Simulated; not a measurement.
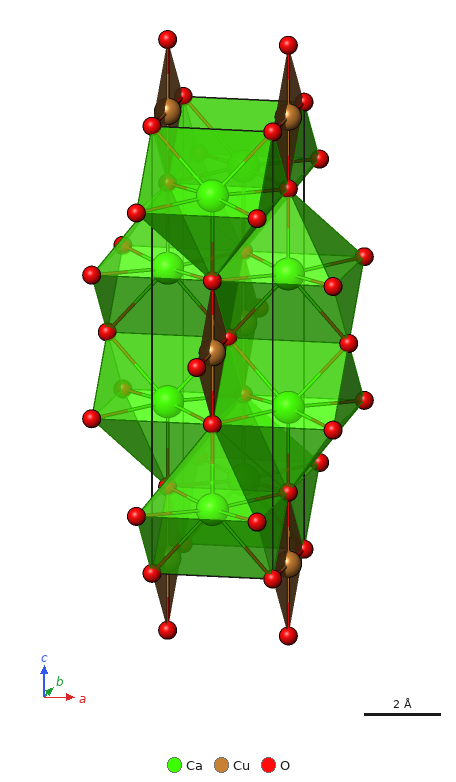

Figure 1. The input geometry (polyhedral view of the cell 2 times as large as that of the calculation, set on its symmetry axes, seen slightly off an axis; polyhedra are completed across the faces of the cell). An atom can appear more than once, as a periodic image.

# Geometry relaxation of Ca₂CuO₃ (part 1 of 2)

- system: Ca₂CuO₃ (Immm, 6 atoms in the cell)
- method: DFT PBE, spin-orbit coupling, plane waves, PAW

The structure derives from an entry of the Crystallography Open Database.

**The input**
```yaml
crystal:
  lattice:
    - [-1.6455763306, 1.9135424859, 6.0885818523]
    - [1.6455763306, -1.9135424859, 6.0885818523]
    - [1.6455763306, 1.9135424859, -6.0885818523]
  atoms:
    - { symbol: Ca, position: [0.8507992265, 0.3507992265, 0.5] }
    - { symbol: Ca, position: [0.1492007735, 0.6492007735, 0.5] }
    - { symbol: Cu, position: [0.5, 0.0, 0.5], spin: 1.0, spin_axis: [0.0, 0.0, 1.0] }
    - { symbol: O, position: [0.6606536859, 0.1606536859, 0.5] }
    - { symbol: O, position: [0.3393463141, 0.8393463141, 0.5] }
    - { symbol: O, position: [0.0, 0.0, 0.0] }
basis:
  ecutwfc: 420
  ecutrho_ratio: 4
kpoints:
  mp_grid: { grid: [12, 12, 12] }
hamiltonian:
  xc: pbe
scf:
  occupations: { method: gaussian, width: 0.05 }
output:
  forces: true
  stress: true
  eigenvalues: true
  populations: true
magnetization:
  noncollinear: true
  spin_orbit: true
relax:
  f_tol: 0.02
  max_steps: 40
  cell: { stress_tol: 0.2, fix: [volume] }
```

Hardware: 4 threads of Arm Neoverse V2, 24 GiB of memory available, shared host.

Command:
```bash
dft run input.yaml --threads 4 --pin off --max-ram 7168MiB --backend cpu --events-out ev --progress --plain --runs-dir out
```

**Output**
```
basis.fft_grid_basis auto: the FFT boxes are laid along the combinations [[1, 0, 1], [0, 1, 1], [0, 0, 1]] of the cell's own vectors, 3.827, 3.291 and 6.591 Å long. The dense box has 27×24×45 points. Along the cell's own vectors, as sized, it would have 45×45×45, 3.12 times as many. Of the 4 symmetry operations that the crystal satisfies within crystal.symmetry.tolerance (time reversal apart; of a slab, those that keep its plane) the dense box along the cell's own vectors carries 4, and the one as laid loses 2 of those. basis.fft_grid_basis: typed keeps the cell's own vectors: state it where this run's energies or levels are differenced outside the engine with another run's, or held beside a run that keeps those vectors.
Engine: dft, aarch64-unknown-linux-gnu
Pseudopotentials: kind: paw_fr
Pseudopotential: Ca, paw_fr, valence charge 10, recommended cutoff 420 eV (normal), Ca.paw#standard-fr
Pseudopotential: Cu, paw_fr, valence charge 19, recommended cutoff 420 eV (normal), Cu.paw#standard-fr
Pseudopotential: O, paw_fr, valence charge 6, recommended cutoff 420 eV (normal), O.paw#standard-fr
Functional definition: PBE
  parameter kappa = 0.804
  parameter beta = 0.06672455060314922
  exchange = pbe_x(kappa = kappa, mu = beta*pi^2/3)
  correlation = pbe_c(beta = beta)
Crystal: 6 atoms, lattice volume = 76.689 Å³
Basis set: ecut = 420 eV, 1507 PW (Γ), FFT grids on a1+a3, a2+a3, a3, exchange–correlation on 54×48×90 points (8 copies of the dense FFT grid, shifted against one another)
Bands: 70, of which v1, the nominal top of the filled ones, is band 57 counted from 1 (56 counted from 0)
Symmetry: 4 space group operations + 4 with time reversal
Magnetic group: BNS 71.536 (UNI 634), of the structure as read, at distance tolerance 4.2e-5 Å
k-points: 280 of 1728 (time reversal used)
Projection manifold: j_resolved (fully-relativistic pseudo-atomic orbitals)
Non-local potential: Ca, projectors of the file, l = 0: 3, l = 1: 4, l = 2: 4
Non-local potential: Cu, projectors of the file, l = 0: 3, l = 1: 4, l = 2: 6, l = 3: 2
Non-local potential: O, projectors of the file, l = 0: 2, l = 1: 4, l = 2: 2
PAW form: soft (Blöchl's): semilocal exchange-correlation on the pseudo side does not see the compensation charge
PAW one-centre angular grid: Ca, 110 points (default); XC on 64 Gauss nodes
PAW one-centre angular grid: Cu, 590 points (default); XC on 64 Gauss nodes
PAW one-centre angular grid: O, 110 points (default); XC on 64 Gauss nodes
Initial density: superposition of atomic densities (chi_scale 0.1, normalization cell, long waves kept (reshape's long-wave potential 0.04 eV rms))
Starting moments: Σ|m| = 1 μB on 1 of 6 sites
Initial wavefunctions: pseudopotential atomic-orbital guess
Functional: x = pbe(κ = 0.804, μ = 0.2195149727645171), c = pbe(β = 0.06672455060314922)
SCF iter   1: F=—  HF=-11970.160380 eV  |F-HF|=—  |Δ(HF+E_count)|=         —  Δρ=1.54e-1  dr2=2.07e1  dr2_m=7.12e-1  ethr=3.10e-3  |M|=3.52e-1 ∫|m|=4.53e-1 μB  |m|>n=0.0e0 m-floor=0.0e0 τ_xc=0.0e0 mc-row=0.0e0  β_m=0.30  ⟨swp⟩=9.7  Hψ=108200  notcnv=0  defer=246
preconditioner: auto → Kerker (q_TF=auto, 2.597 Å⁻¹)  [metal: Δε(μ)=0.004 eV  Ē_g=13.300 eV  σ=0.050 eV  W_gap=0.05  n_scr=24 (ndim 8)  ℏωp=28.4 eV  f_vac=0.000  D(μ)=2.33/eV (n_scr^D=16)]
spin=Noncollinear: Kerker preconditioning applied to the charge; magnetization (m_x, m_y, m_z) channels mix plain (no charge-response kernel on spin).
SCF iter   2: F=—  HF=-11968.381302 eV  |F-HF|=—  |Δ(HF+E_count)|=    1.78e0  Δρ=7.05e-2  dr2=3.12e0  dr2_m=8.73e-1  ethr=3.10e-3  |M|=1.78e-1 ∫|m|=2.38e-1 μB  |m|>n=0.0e0 m-floor=0.0e0 τ_xc=5.5e-5 mc-row=0.0e0  β_m=0.30  ⟨swp⟩=3.5  Hψ=42241  notcnv=0  defer=1903
preconditioner: auto → Resta (q_TF=auto, 2.597 Å⁻¹)  ε∞=5.2  [insulator: Δε(μ)=0.055 eV  Ē_g=13.959 eV  σ=0.050 eV  W_gap=0.54  n_scr=24 (ndim 8)  ℏωp=28.4 eV  f_vac=0.000  D(μ)=0.48/eV (n_scr^D=2)  ε∞_Penn≈5.2]
spin=Noncollinear: Resta preconditioning applied to the charge; magnetization (m_x, m_y, m_z) channels mix plain (no charge-response kernel on spin).
SCF iter   3: F=—  HF=-11967.709288 eV  |F-HF|=—  |Δ(HF+E_count)|=   6.72e-1  Δρ=4.79e-2  dr2=2.29e0  dr2_m=4.03e-1  ethr=3.10e-3  |M|=1.85e-1 ∫|m|=2.53e-1 μB  |m|>n=0.0e0 m-floor=0.0e0 τ_xc=4.3e-5 mc-row=0.0e0  β_m=0.30  ⟨swp⟩=2.9  Hψ=40545  notcnv=0  defer=1982
SCF iter   4: F=—  HF=-11967.331044 eV  |F-HF|=—  |Δ(HF+E_count)|=   3.78e-1  Δρ=3.82e-2  dr2=6.33e-1  dr2_m=2.57e-1  ethr=3.10e-3  |M|=1.67e-1 ∫|m|=2.17e-1 μB  |m|>n=0.0e0 m-floor=0.0e0 τ_xc=4.0e-5 mc-row=0.0e0  β_m=0.30  ⟨swp⟩=3.5  Hψ=27913  notcnv=0  defer=1940
SCF iter   5: F=—  HF=-11967.195889 eV  |F-HF|=—  |Δ(HF+E_count)|=   1.35e-1  Δρ=3.07e-2  dr2=1.14e-1  dr2_m=1.65e-1  ethr=1.11e-3  |M|=1.60e-1 ∫|m|=1.96e-1 μB  |m|>n=0.0e0 m-floor=0.0e0 τ_xc=3.7e-5 mc-row=0.0e0  β_m=0.30  ⟨swp⟩=4.0  Hψ=38073  notcnv=0  defer=1986
SCF iter   6: F=—  HF=-11967.214287 eV  |F-HF|=—  |Δ(HF+E_count)|=   1.84e-2  Δρ=2.29e-2  dr2=2.36e-2  dr2_m=9.22e-2  ethr=2.00e-4  |M|=1.54e-1 ∫|m|=1.86e-1 μB  |m|>n=0.0e0 m-floor=0.0e0 τ_xc=3.3e-5 mc-row=0.0e0  β_m=0.30  ⟨swp⟩=3.0  Hψ=32182  notcnv=0  defer=2052
SCF iter   7: F=—  HF=-11967.222040 eV  |F-HF|=—  |Δ(HF+E_count)|=   7.75e-3  Δρ=1.76e-2  dr2=9.74e-3  dr2_m=5.42e-2  ethr=4.14e-5  |M|=1.47e-1 ∫|m|=1.75e-1 μB  |m|>n=0.0e0 m-floor=0.0e0 τ_xc=3.0e-5 mc-row=0.0e0  β_m=0.30  ⟨swp⟩=2.2  Hψ=25554  notcnv=0  defer=2052
SCF iter   8: F=—  HF=-11967.222558 eV  |F-HF|=—  |Δ(HF+E_count)|=   5.19e-4  Δρ=1.33e-2  dr2=5.89e-4  dr2_m=3.10e-2  ethr=1.71e-5  |M|=1.41e-1 ∫|m|=1.67e-1 μB  |m|>n=0.0e0 m-floor=0.0e0 τ_xc=2.6e-5 mc-row=0.0e0  β_m=0.30  ⟨swp⟩=2.0  Hψ=25829  notcnv=0  defer=2052
Mixer restart at iter 8: flushing history
spin-set hold released at iteration 8 (site moments contracting): the magnetisation degrees of freedom join the quasi-Newton model from the next iteration; the mixer history was flushed
SCF iter   9: F=—  HF=-11967.224536 eV  |F-HF|=—  |Δ(HF+E_count)|=   1.98e-3  Δρ=1.03e-2  dr2=4.79e-4  dr2_m=1.87e-2  ethr=1.03e-6  |M|=1.35e-1 ∫|m|=1.59e-1 μB  |m|>n=0.0e0 m-floor=0.0e0 τ_xc=2.3e-5 mc-row=0.0e0  β_m=0.64  ⟨swp⟩=2.0  Hψ=32932  notcnv=0  defer=2046
SCF iter  10: F=—  HF=-11967.230050 eV  |F-HF|=—  |Δ(HF+E_count)|=   5.51e-3  Δρ=4.41e-3  dr2=9.09e-3  dr2_m=6.68e-4  ethr=8.41e-7  |M|=9.96e-2 ∫|m|=1.15e-1 μB  |m|>n=0.0e0 m-floor=0.0e0 τ_xc=1.3e-5 mc-row=0.0e0  β_m=0.47  ⟨swp⟩=2.6  Hψ=35795  notcnv=0  defer=2047
SCF iter  11: F=—  HF=-11967.227993 eV  |F-HF|=—  |Δ(HF+E_count)|=   2.06e-3  Δρ=1.05e-3  dr2=1.56e-5  dr2_m=1.92e-4  ethr=8.41e-7  |M|=9.63e-2 ∫|m|=1.11e-1 μB  |m|>n=0.0e0 m-floor=0.0e0 τ_xc=1.2e-5 mc-row=0.0e0  β_m=0.73  ⟨swp⟩=2.0  Hψ=37794  notcnv=0  defer=2043
SCF iter  12: F=—  HF=-11967.228234 eV  |F-HF|=—  |Δ(HF+E_count)|=   2.42e-4  Δρ=8.23e-4  dr2=7.39e-5  dr2_m=1.19e-4  ethr=2.73e-8  |M|=8.36e-2 ∫|m|=9.55e-2 μB  |m|>n=0.0e0 m-floor=0.0e0 τ_xc=9.8e-6 mc-row=0.0e0  β_m=0.87  ⟨swp⟩=2.1  Hψ=34016  notcnv=0  defer=2043
SCF iter  13: F=—  HF=-11967.228448 eV  |F-HF|=—  |Δ(HF+E_count)|=   2.14e-4  Δρ=4.27e-4  dr2=9.79e-5  dr2_m=3.16e-5  ethr=2.73e-8  |M|=5.88e-2 ∫|m|=6.64e-2 μB  |m|>n=0.0e0 m-floor=0.0e0 τ_xc=5.0e-6 mc-row=0.0e0  β_m=0.83  ⟨swp⟩=2.9  Hψ=38198  notcnv=0  defer=2043
SCF iter  14: F=—  HF=-11967.228649 eV  |F-HF|=—  |Δ(HF+E_count)|=   2.01e-4  Δρ=2.71e-4  dr2=1.26e-5  dr2_m=1.29e-5  ethr=2.73e-8  |M|=4.77e-2 ∫|m|=5.35e-2 μB  |m|>n=0.0e0 m-floor=0.0e0 τ_xc=3.2e-6 mc-row=0.0e0  β_m=0.84  ⟨swp⟩=2.5  Hψ=34602  notcnv=0  defer=2043
SCF iter  15: F=—  HF=-11967.228668 eV  |F-HF|=—  |Δ(HF+E_count)|=   1.89e-5  Δρ=1.90e-4  dr2=1.82e-5  dr2_m=5.13e-6  ethr=2.20e-8  |M|=3.94e-2 ∫|m|=4.41e-2 μB  |m|>n=0.0e0 m-floor=0.0e0 τ_xc=2.0e-6 mc-row=0.0e0  β_m=0.92  ⟨swp⟩=2.0  Hψ=33749  notcnv=0  defer=2043
SCF iter  16: F=—  HF=-11967.228682 eV  |F-HF|=—  |Δ(HF+E_count)|=   1.36e-5  Δρ=9.98e-5  dr2=6.15e-6  dr2_m=1.24e-6  ethr=2.20e-8  |M|=2.67e-2 ∫|m|=2.97e-2 μB  |m|>n=0.0e0 m-floor=0.0e0 τ_xc=8.4e-7 mc-row=0.0e0  β_m=0.72  ⟨swp⟩=2.0  Hψ=33664  notcnv=0  defer=2043
SCF iter  17: F=—  HF=-11967.228684 eV  |F-HF|=—  |Δ(HF+E_count)|=   2.10e-6  Δρ=6.52e-5  dr2=1.08e-7  dr2_m=7.48e-7  ethr=1.08e-8  |M|=2.12e-2 ∫|m|=2.35e-2 μB  |m|>n=0.0e0 m-floor=0.0e0 τ_xc=5.1e-7 mc-row=0.0e0  β_m=0.86  ⟨swp⟩=2.0  Hψ=26762  notcnv=0  defer=2043
SCF iter  18: F=—  HF=-11967.228687 eV  |F-HF|=—  |Δ(HF+E_count)|=   3.33e-6  Δρ=3.46e-5  dr2=6.04e-9  dr2_m=2.11e-7  ethr=1.75e-10  |M|=1.31e-2 ∫|m|=1.46e-2 μB  |m|>n=0.0e0 m-floor=0.0e0 τ_xc=1.9e-7 mc-row=0.0e0  β_m=0.93  ⟨swp⟩=15.2  Hψ=113098  notcnv=0
SCF iter  19: F=—  HF=-11967.228689 eV  |F-HF|=—  |Δ(HF+E_count)|=   1.55e-6  Δρ=1.35e-5  dr2=4.13e-8  dr2_m=3.21e-8  ethr=1.06e-11  |M|=4.74e-3 ∫|m|=5.25e-3 μB  |m|>n=0.0e0 m-floor=0.0e0 τ_xc=2.4e-8 mc-row=0.0e0  β_m=0.80  ⟨swp⟩=6.8  Hψ=85466  notcnv=0
SCF iter  20: F=—  HF=-11967.228689 eV  |F-HF|=—  |Δ(HF+E_count)|=   1.09e-7  Δρ=6.91e-6  dr2=5.11e-9  dr2_m=8.39e-9  ethr=1.06e-11  |M|=3.33e-3 ∫|m|=3.71e-3 μB  |m|>n=0.0e0 m-floor=0.0e0 τ_xc=1.3e-8 mc-row=0.0e0  β_m=0.97  ⟨swp⟩=6.8  Hψ=85514  notcnv=0
SCF iter  21: F=—  HF=-11967.228689 eV  |F-HF|=—  |Δ(HF+E_count)|=   5.52e-8  Δρ=5.52e-6  dr2=7.33e-10  dr2_m=5.35e-9  ethr=8.97e-12  |M|=2.35e-3 ∫|m|=2.62e-3 μB  |m|>n=0.0e0 m-floor=0.0e0 τ_xc=6.1e-9 mc-row=0.0e0  β_m=0.98  ⟨swp⟩=4.4  Hψ=68925  notcnv=0
SCF iter  22: F=—  HF=-11967.228689 eV  |F-HF|=—  |Δ(HF+E_count)|=   5.16e-8  Δρ=1.14e-6  dr2=1.59e-10  dr2_m=2.30e-10  ethr=1.29e-12  |M|=4.56e-4 ∫|m|=5.08e-4 μB  |m|>n=0.0e0 m-floor=0.0e0 τ_xc=2.3e-10 mc-row=0.0e0  β_m=0.99  ⟨swp⟩=4.9  Hψ=75386  notcnv=0
SCF iter  23: F=-11967.228689 eV  HF=-11967.228689 eV  |F-HF|=3.64e-12  |Δ(HF+E_count)|=   1.98e-9  Δρ=5.42e-8  dr2=1.71e-12  dr2_m=5.16e-13  ethr=1.00e-12  |M|=3.16e-6 ∫|m|=4.28e-6 μB  |m|>n=0.0e0 m-floor=0.0e0 τ_xc=1.4e-14 mc-row=0.0e0  ⟨swp⟩=3.2  Hψ=54155  notcnv=0
WARN: the starting moments were not kept: the SCF closed with an absolute magnetisation of 4.2e-6 μB, where they sum to 1 μB in size (1 site). That is at most 0.1 of that sum. Measured as dr2_m measures the in/out step, that magnetisation stands 1.5e-11 eV from none, at or under the dr2_threshold of 1.0e-7 eV: it is no larger than a step whose dr2_m would equal this threshold. The system may hold no moment; this SCF shows only that its start led to no more than that. To try another start: raise the starting moments (crystal.atoms[].spin, magnetization.per_species, magnetization.initial_magnetization, or on a non-collinear deck that types none of these the spinor_matrix: blocks that start its atoms; where the total moment is fixed, keep their sum and leave initial_magnetization as it is; typed ones take the place of any that the run laid by itself, positive ones on a crystal's lanthanoids without a Hubbard term where scf.initial_density.shell_occupations: [] is typed) or, if the notice of its spin-set hold's release reads "site moments contracting" or "site moments show no strong build", lengthen the hold (scf.mixing.spin_hold: { on: { confirm: 4 } }). Each may lead to a state that holds a moment. A second SCF, from the converged charge density, with the starting moments and any scf.initial_density.shell_occupations laid on it anew, would have followed, and was not run: the deck does not ask for one (magnetization.retry_lost_moments is false, the default). To let it run, set magnetization.retry_lost_moments: true and run the deck again, where that key's refused combinations let it; where memory then withholds it, that run's warning says so.
SCF 1 converged in 23 iterations: F = -11967.228689 eV  dr2 = 1.71e-12
  greatest PAW one-centre occupation: 1.000 electrons in one spin orbital (limit 2), on the Cu atom at site 2 (counted from 0), in its partial waves of l = 0
relax step   1: F+E_penalty+E_count = -11967.22868905 eV  Δ(F+E_penalty+E_count) = +0.000e0 eV  max|allowed force component| = 1.212e-2 eV/Å  Δτ_max = 0.0000 Å  P = +0.008 GPa  Ω = 76.689 Å³  fix = [volume]  reactions: volume +0.008 GPa  (23 SCF iters, dr2 threshold 1.00e-7 eV, accepted)
Projection manifold: j_resolved (fully-relativistic pseudo-atomic orbitals)
Initial density: handed on by an earlier stage of this run
Starting moments: Σ|m| = 1 μB on 1 of 6 sites; this step starts from the density that it was given
Initial wavefunctions: pseudopotential atomic-orbital guess (no wavefunctions were taken with the density)
iter 1 solved again at ethr=4.88e-7 eV; its pass at ethr=3.10e-3 eV (dr2=2.78e-4 eV) is discarded
```

Timing: the PBE fixed-volume relaxation with spin-orbit coupling behind this (6 atoms in its input) took 6.4 min on 4 threads of Arm Neoverse V2. The machine was shared, so the time is rough. The program was a development build.
